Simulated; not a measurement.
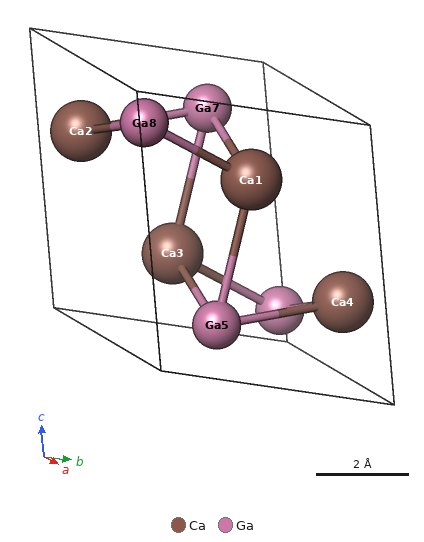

Figure 1. The starting structure (ball-and-stick view of the cell of the calculation, seen slightly off an axis; atoms are numbered from 1 in the order of the input).

**CaGa: geometry relaxation (part 1 of 2)**

System: CaGa (Cmcm, 8 atoms in the cell).
Method: DFT PBE, scalar-relativistic, plane waves, PAW, no spin polarisation.

The structure derives from a Materials Project entry. It belongs to a series of runs on one base structure; here: 0 of 4 Ga sites taken by In, cell and atoms relaxed. Figures and captions count atoms from 1; the log counts them from 0 in places.

## Input
```yaml
crystal:
  lattice:
    - [4.029727991, 0.0, -4.4565122858]
    - [4.029727991, 0.0, 4.4565122858]
    - [-2.0148639955, -5.7961902433, 0.0]
  atoms:
    - { symbol: Ca, position: [0.8015985945, 0.5515985945, 0.7063943781] }
    - { symbol: Ca, position: [0.3015985945, 0.0515985945, 0.7063943781] }
    - { symbol: Ca, position: [0.1984014055, 0.4484014055, 0.2936056219] }
    - { symbol: Ca, position: [0.6984014055, 0.9484014055, 0.2936056219] }
    - { symbol: Ga, position: [0.659350854, 0.409350854, 0.1374034159] }
    - { symbol: Ga, position: [0.159350854, 0.909350854, 0.1374034159] }
    - { symbol: Ga, position: [0.340649146, 0.590649146, 0.8625965841] }
    - { symbol: Ga, position: [0.840649146, 0.090649146, 0.8625965841] }
basis:
  ecutwfc: 420
kpoints:
  mp_grid: { grid: [6, 6, 6] }
hamiltonian:
  xc: pbe
scf:
  occupations: { method: gaussian, width: 0.1 }
output:
  forces: true
  stress: true
  eigenvalues: true
relax:
  adjacent_minimum: "off"
  f_tol: 0.015
  max_steps: 60
  cell: { stress_tol: 0.15 }
```

Run on 1 thread of Arm Neoverse V2, 24 GiB of memory available, shared host.

Launched with:
```bash
dft run input.yaml --threads 1 --pin off --max-ram 2560MiB --backend cpu --events-out ev --progress --plain --runs-dir out
```

## Output
```
Engine: dft, aarch64-unknown-linux-gnu
Pseudopotentials: kind: paw
Pseudopotential: Ca, paw, valence charge 10, recommended cutoff 420 eV (normal), Ca.paw
Pseudopotential: Ga, paw, valence charge 13, recommended cutoff 420 eV (normal), Ga.paw
Functional definition: PBE
  parameter kappa = 0.804
  parameter beta = 0.06672455060314922
  exchange = pbe_x(kappa = kappa, mu = beta*pi^2/3)
  correlation = pbe_c(beta = beta)
Crystal: 8 atoms, lattice volume = 208.182 Å³
Basis set: ecut = 420 eV, 4051 PW (Γ), exchange–correlation on 90×90×90 points (8 copies of the dense FFT grid, shifted against one another)
Bands: 56, of which v1, the nominal top of the filled ones, is band 46 counted from 1 (45 counted from 0)
Symmetry: 8 space group operations
Space group: Cmcm (ITA 63), of the structure as read, at distance tolerance 5.9e-5 Å
k-points: 68 of 216
Non-local potential: Ca, projectors of the file, l = 0: 3, l = 1: 2, l = 2: 2
Non-local potential: Ga, projectors of the file, l = 0: 2, l = 1: 2, l = 2: 3, l = 3: 1
PAW form: soft (Blöchl's): semilocal exchange-correlation on the pseudo side does not see the compensation charge
PAW one-centre angular grid: Ca, 110 points (default); XC on 64 Gauss nodes
PAW one-centre angular grid: Ga, 590 points (default); XC on 64 Gauss nodes
Initial density: superposition of atomic densities (neutral atoms: chi_scale 0, normalization atom), corrected by the library's trained network
Initial wavefunctions: pseudopotential atomic-orbital guess
Functional: x = pbe(κ = 0.804, μ = 0.2195149727645171), c = pbe(β = 0.06672455060314922)
SCF iter   1: F=—  HF=-22403.313685 eV  |F-HF|=—  |Δ(HF+E_count)|=         —  Δρ=1.40e-3  dr2=4.89e-3  ethr=1.77e-3  ⟨swp⟩=10.4  Hψ=16999  notcnv=0
preconditioner: auto → Kerker (q_TF=auto, 2.381 Å⁻¹)  [metal: Δε(μ)=0.019 eV  Ē_g=15.805 eV  σ=0.100 eV  W_gap=0.11  n_scr=46 (ndim 8)  ℏωp=23.6 eV  f_vac=0.000  D(μ)=3.48/eV (n_scr^D=20)]
SCF iter   2: F=—  HF=-22403.315559 eV  |F-HF|=—  |Δ(HF+E_count)|=   1.87e-3  Δρ=8.92e-4  dr2=1.98e-3  ethr=5.31e-6  ⟨swp⟩=2.5  Hψ=6513  notcnv=0  defer=2
SCF iter   3: F=—  HF=-22403.315865 eV  |F-HF|=—  |Δ(HF+E_count)|=   3.06e-4  Δρ=3.33e-4  dr2=2.69e-4  ethr=2.15e-6  ⟨swp⟩=2.0  Hψ=5600  notcnv=0  defer=2
SCF iter   4: F=—  HF=-22403.315773 eV  |F-HF|=—  |Δ(HF+E_count)|=   9.20e-5  Δρ=1.18e-4  dr2=4.97e-5  ethr=2.92e-7  ⟨swp⟩=2.0  Hψ=5602  notcnv=0  defer=2
SCF iter   5: F=—  HF=-22403.315650 eV  |F-HF|=—  |Δ(HF+E_count)|=   1.24e-4  Δρ=4.66e-5  dr2=8.13e-6  ethr=5.40e-8  ⟨swp⟩=3.0  Hψ=5744  notcnv=0  defer=2
SCF iter   6: F=—  HF=-22403.315650 eV  |F-HF|=—  |Δ(HF+E_count)|=   2.80e-7  Δρ=1.25e-5  dr2=7.76e-7  ethr=8.83e-9  ⟨swp⟩=2.0  Hψ=4163  notcnv=0  defer=2
SCF iter   7: F=-22403.315650 eV  HF=-22403.315650 eV  |F-HF|=1.46e-8  |Δ(HF+E_count)|=   7.14e-8  Δρ=2.57e-6  dr2=3.18e-8  ethr=1.09e-10  ⟨swp⟩=8.8  Hψ=18011  notcnv=0
SCF 1 converged in 7 iterations: F = -22403.315650 eV  dr2 = 3.18e-8
  greatest PAW one-centre occupation: 0.995 electrons in one spin orbital (limit 2), on the Ca atom at site 3 (counted from 0), in its partial waves of l = 0
relax step   1: F+E_penalty+E_count = -22403.31564975 eV  Δ(F+E_penalty+E_count) = +0.000e0 eV  max|allowed force component| = 3.356e-2 eV/Å  Δτ_max = 0.0000 Å  P = +0.010 GPa  Ω = 208.182 Å³  (7 SCF iters, dr2 threshold 1.00e-7 eV, accepted)
Crystal: 8 atoms, lattice volume = 208.633 Å³
Basis set: ecut = 420 eV, 4075 PW (Γ), exchange–correlation on 90×90×90 points (8 copies of the dense FFT grid, shifted against one another)
Initial density: handed on by an earlier stage of this run
Initial wavefunctions: those handed on with the density
iter 1 solved again at ethr=1.39e-6 eV; its pass at ethr=3.10e-3 eV (dr2=1.28e-3 eV) is discarded
SCF iter   1: F=—  HF=-22403.319339 eV  |F-HF|=—  |Δ(HF+E_count)|=         —  Δρ=4.59e-4  dr2=1.34e-3  ethr=1.39e-6  ⟨swp⟩=2.2  Hψ=19099  notcnv=0
preconditioner: auto → Kerker (q_TF=auto, 2.380 Å⁻¹)  [metal: Δε(μ)=0.044 eV  Ē_g=15.806 eV  σ=0.100 eV  W_gap=0.24  n_scr=46 (ndim 8)  ℏωp=23.6 eV  f_vac=0.000  D(μ)=3.28/eV (n_scr^D=16)]
SCF iter   2: F=—  HF=-22403.319171 eV  |F-HF|=—  |Δ(HF+E_count)|=   1.68e-4  Δρ=2.83e-4  dr2=5.57e-4  ethr=1.39e-6  ⟨swp⟩=1.2  Hψ=3820  notcnv=0
SCF iter   3: F=—  HF=-22403.319068 eV  |F-HF|=—  |Δ(HF+E_count)|=   1.03e-4  Δρ=1.03e-4  dr2=3.16e-5  ethr=6.06e-7  ⟨swp⟩=3.0  Hψ=6560  notcnv=0
SCF iter   4: F=—  HF=-22403.318942 eV  |F-HF|=—  |Δ(HF+E_count)|=   1.26e-4  Δρ=2.90e-5  dr2=3.43e-6  ethr=3.43e-8  ⟨swp⟩=2.0  Hψ=5852  notcnv=0
SCF iter   5: F=—  HF=-22403.318942 eV  |F-HF|=—  |Δ(HF+E_count)|=   6.07e-7  Δρ=1.38e-5  dr2=6.18e-7  ethr=3.73e-9  ⟨swp⟩=2.0  Hψ=5848  notcnv=0
SCF iter   6: F=-22403.318942 eV  HF=-22403.318942 eV  |F-HF|=1.23e-8  |Δ(HF+E_count)|=   7.04e-8  Δρ=3.16e-6  dr2=3.81e-8  ethr=2.92e-10  ⟨swp⟩=6.9  Hψ=14293  notcnv=0
SCF 2 converged in 6 iterations: F = -22403.318942 eV  dr2 = 3.81e-8
relax step   2: F+E_penalty+E_count = -22403.31894163 eV  Δ(F+E_penalty+E_count) = -3.292e-3 eV  max|allowed force component| = 2.189e-2 eV/Å  Δτ_max = 0.0049 Å  P = +0.014 GPa  Ω = 208.633 Å³  energy of the carried Pulay correction = -5.427e-5 eV  (6 SCF iters, dr2 threshold 2.69e-7 eV, accepted)
Crystal: 8 atoms, lattice volume = 209.111 Å³
Basis set: ecut = 420 eV, 4071 PW (Γ), exchange–correlation on 90×90×90 points (8 copies of the dense FFT grid, shifted against one another)
iter 1 solved again at ethr=7.72e-7 eV; its pass at ethr=3.10e-3 eV (dr2=7.10e-4 eV) is discarded
SCF iter   1: F=—  HF=-22403.319737 eV  |F-HF|=—  |Δ(HF+E_count)|=         —  Δρ=5.12e-4  dr2=6.52e-4  ethr=7.72e-7  ⟨swp⟩=3.0  Hψ=19317  notcnv=0
preconditioner: auto → Kerker (q_TF=auto, 2.379 Å⁻¹)  [metal: Δε(μ)=0.042 eV  Ē_g=15.804 eV  σ=0.100 eV  W_gap=0.23  n_scr=46 (ndim 8)  ℏωp=23.5 eV  f_vac=0.000  D(μ)=3.18/eV (n_scr^D=16)]
SCF iter   2: F=—  HF=-22403.319622 eV  |F-HF|=—  |Δ(HF+E_count)|=   1.14e-4  Δρ=2.92e-4  dr2=2.41e-4  ethr=7.08e-7  ⟨swp⟩=1.4  Hψ=3848  notcnv=0
SCF iter   3: F=—  HF=-22403.319573 eV  |F-HF|=—  |Δ(HF+E_count)|=   4.97e-5  Δρ=8.20e-5  dr2=1.88e-5  ethr=2.62e-7  ⟨swp⟩=2.0  Hψ=5852  notcnv=0
SCF iter   4: F=—  HF=-22403.319445 eV  |F-HF|=—  |Δ(HF+E_count)|=   1.28e-4  Δρ=3.44e-5  dr2=5.38e-6  ethr=2.04e-8  ⟨swp⟩=2.0  Hψ=5848  notcnv=0
SCF iter   5: F=—  HF=-22403.319444 eV  |F-HF|=—  |Δ(HF+E_count)|=   5.46e-7  Δρ=1.30e-5  dr2=6.53e-7  ethr=5.84e-9  ⟨swp⟩=2.6  Hψ=5902  notcnv=0
SCF iter   6: F=—  HF=-22403.319444 eV  |F-HF|=—  |Δ(HF+E_count)|=   1.10e-7  Δρ=3.28e-6  dr2=5.81e-8  ethr=7.09e-10  ⟨swp⟩=2.9  Hψ=6517  notcnv=0
SCF iter   7: F=-22403.319444 eV  HF=-22403.319444 eV  |F-HF|=1.52e-9  |Δ(HF+E_count)|=   4.24e-9  Δρ=9.89e-7  dr2=3.54e-9  ethr=6.25e-11  ⟨swp⟩=5.5  Hψ=12221  notcnv=0
SCF 3 converged in 7 iterations: F = -22403.319444 eV  dr2 = 3.54e-9
relax step   3: F+E_penalty+E_count = -22403.31944411 eV  Δ(F+E_penalty+E_count) = -5.025e-4 eV  max|allowed force component| = 1.627e-2 eV/Å  Δτ_max = 0.0076 Å  P = -0.033 GPa  Ω = 209.111 Å³  energy of the carried Pulay correction = -1.117e-4 eV  (7 SCF iters, dr2 threshold 5.75e-8 eV, accepted)
Crystal: 8 atoms, lattice volume = 208.911 Å³
iter 1 solved again at ethr=2.87e-7 eV; its pass at ethr=3.10e-3 eV (dr2=2.64e-4 eV) is discarded
SCF iter   1: F=—  HF=-22403.319895 eV  |F-HF|=—  |Δ(HF+E_count)|=         —  Δρ=2.73e-4  dr2=3.18e-4  ethr=2.87e-7  ⟨swp⟩=3.0  Hψ=18882  notcnv=0
preconditioner: auto → Kerker (q_TF=auto, 2.380 Å⁻¹)  [metal: Δε(μ)=0.043 eV  Ē_g=15.800 eV  σ=0.100 eV  W_gap=0.23  n_scr=46 (ndim 8)  ℏωp=23.5 eV  f_vac=0.000  D(μ)=3.22/eV (n_scr^D=16)]
SCF iter   2: F=—  HF=-22403.319839 eV  |F-HF|=—  |Δ(HF+E_count)|=   5.66e-5  Δρ=1.55e-4  dr2=1.27e-4  ethr=2.87e-7  ⟨swp⟩=1.0  Hψ=3808  notcnv=0
SCF iter   3: F=—  HF=-22403.319804 eV  |F-HF|=—  |Δ(HF+E_count)|=   3.52e-5  Δρ=3.15e-5  dr2=5.93e-6  ethr=1.38e-7  ⟨swp⟩=3.0  Hψ=6650  notcnv=0
SCF iter   4: F=—  HF=-22403.319687 eV  |F-HF|=—  |Δ(HF+E_count)|=   1.17e-4  Δρ=2.31e-5  dr2=1.78e-6  ethr=6.45e-9  ⟨swp⟩=2.0  Hψ=5847  notcnv=0
SCF iter   5: F=—  HF=-22403.319686 eV  |F-HF|=—  |Δ(HF+E_count)|=   6.01e-7  Δρ=8.15e-6  dr2=2.03e-7  ethr=1.94e-9  ⟨swp⟩=2.0  Hψ=5849  notcnv=0
SCF iter   6: F=-22403.319686 eV  HF=-22403.319686 eV  |F-HF|=3.24e-10  |Δ(HF+E_count)|=   2.39e-8  Δρ=2.17e-6  dr2=1.33e-8  ethr=1.80e-11  ⟨swp⟩=3.2  Hψ=15935  notcnv=0
SCF 4 converged in 6 iterations: F = -22403.319686 eV  dr2 = 1.33e-8
relax step   4: F+E_penalty+E_count = -22403.31968627 eV  Δ(F+E_penalty+E_count) = -2.422e-4 eV  max|allowed force component| = 2.455e-3 eV/Å  Δτ_max = 0.0037 Å  P = +0.007 GPa  Ω = 208.911 Å³  energy of the carried Pulay correction = -8.767e-5 eV  (6 SCF iters, dr2 threshold 1.65e-8 eV, accepted)
Initial wavefunctions: pseudopotential atomic-orbital guess (no wavefunctions were taken with the density)
iter 1 solved again at ethr=9.16e-8 eV; its pass at ethr=3.10e-3 eV (dr2=8.43e-5 eV) is discarded
SCF iter   1: F=—  HF=-22403.318988 eV  |F-HF|=—  |Δ(HF+E_count)|=         —  Δρ=2.19e-4  dr2=2.18e-6  ethr=9.16e-8  ⟨swp⟩=3.0  Hψ=25545  notcnv=0
preconditioner: auto → Kerker (q_TF=auto, 2.380 Å⁻¹)  [metal: Δε(μ)=0.043 eV  Ē_g=15.800 eV  σ=0.100 eV  W_gap=0.24  n_scr=46 (ndim 8)  ℏωp=23.5 eV  f_vac=0.000  D(μ)=3.22/eV (n_scr^D=16)]
SCF iter   2: F=—  HF=-22403.319555 eV  |F-HF|=—  |Δ(HF+E_count)|=   5.68e-4  Δρ=1.11e-4  dr2=5.50e-7  ethr=2.37e-9  ⟨swp⟩=2.4  Hψ=5853  notcnv=0
SCF iter   3: F=—  HF=-22403.319788 eV  |F-HF|=—  |Δ(HF+E_count)|=   2.33e-4  Δρ=2.00e-6  dr2=2.46e-9  ethr=5.98e-10  ⟨swp⟩=2.3  Hψ=5587  notcnv=0
SCF iter   4: F=-22403.319788 eV  HF=-22403.319788 eV  |F-HF|=1.49e-10  |Δ(HF+E_count)|=   3.72e-8  Δρ=5.88e-7  dr2=6.60e-10  ethr=1.00e-12  ⟨swp⟩=7.5  Hψ=15994  notcnv=0
SCF 5 converged in 4 iterations: F = -22403.319788 eV  dr2 = 6.60e-10
relax step   5: F+E_penalty+E_count = -22403.31978834 eV  Δ(F+E_penalty+E_count) = -1.021e-4 eV  max|allowed force component| = 2.481e-3 eV/Å  Δτ_max = 0.0000 Å  P = +0.007 GPa  Ω = 208.911 Å³  stress off target by 1.90e-2 GPa  SCF on the basis re-selected at this cell (its energy is not comparable with the rows above)  (4 SCF iters)
```

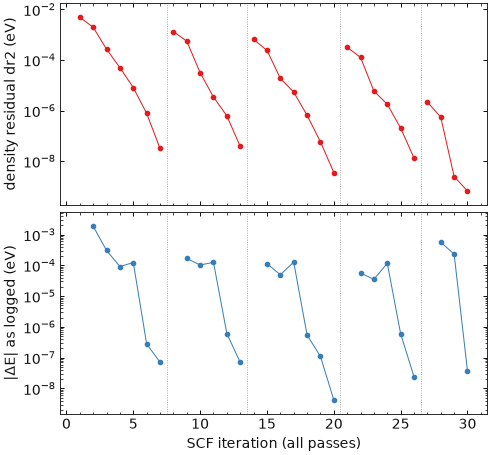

Figure 2. Convergence of the self-consistent field: density residual dr2 and size of the energy change against the SCF iteration. The dotted lines part the SCF passes of the relaxation: geometry steps, rejected trials and re-solves on a re-selected basis. The 5 passes take 4 to 7 iterations each, 30 in all.

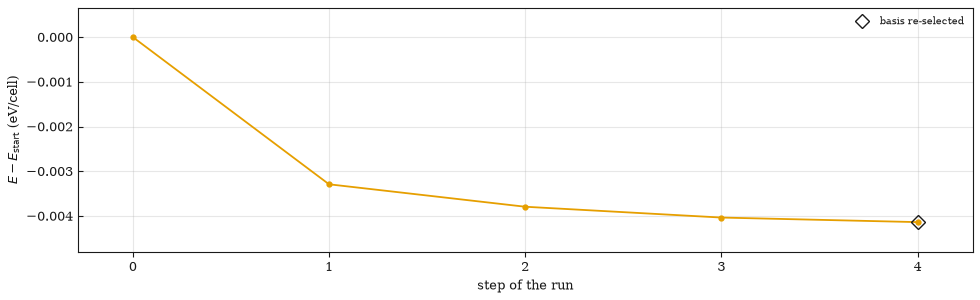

Figure 3. Progress of the relaxation, step by step (the first geometry is step 0 here and step 1 in the log).

The PBE cell relaxation behind this (8 atoms in its input) took 3 min of wall time on one thread of Arm Neoverse V2. The machine was shared, so the time is rough. The program was a development build.
